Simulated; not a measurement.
# SrTiO₃: electron bands

Tausonite (SrTiO₃) in the cubic space group Pm3̄m, a = 3.905 Å. The plot shows bands taken from a PBE calculation by the program (a plane-wave cutoff of 420 eV and 6 × 6 × 6 k-points). Dots are the computed points. Zero is the top of the valence band.

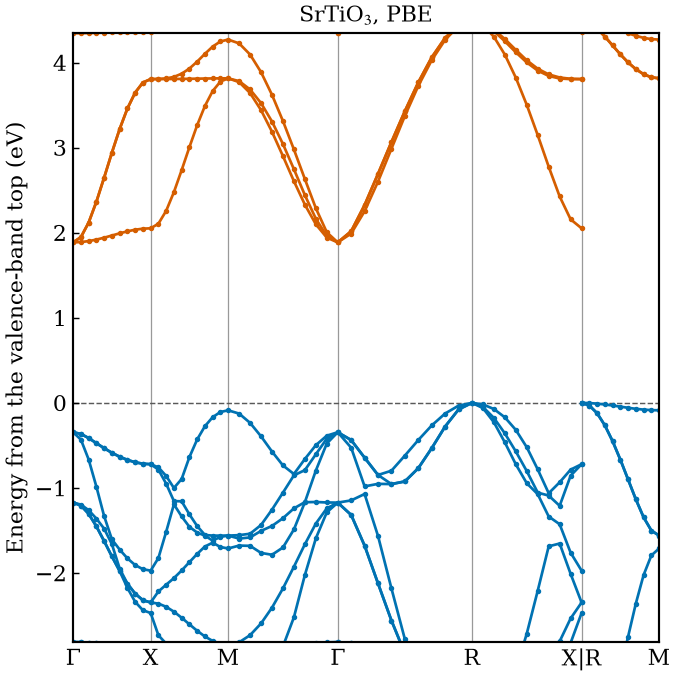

On the lines shown, the highest filled state is at R, the lowest empty one at Γ. That makes an indirect gap of 1.89 eV. Vertical transitions start at 2.23 eV, at Γ. PBE as a rule gives too small a gap, so the measured one is probably larger.

Measured cost: 8.3 s on 1 × NVIDIA H100 80GB HBM3 (shared by up to 6 runs) with 3 threads of AMD EPYC 7R13 (Zen 3), shared host (SCF and bands, PBE, SrTiO3, 5 atoms, k-mesh 6×6×6, cutoff 420 eV).
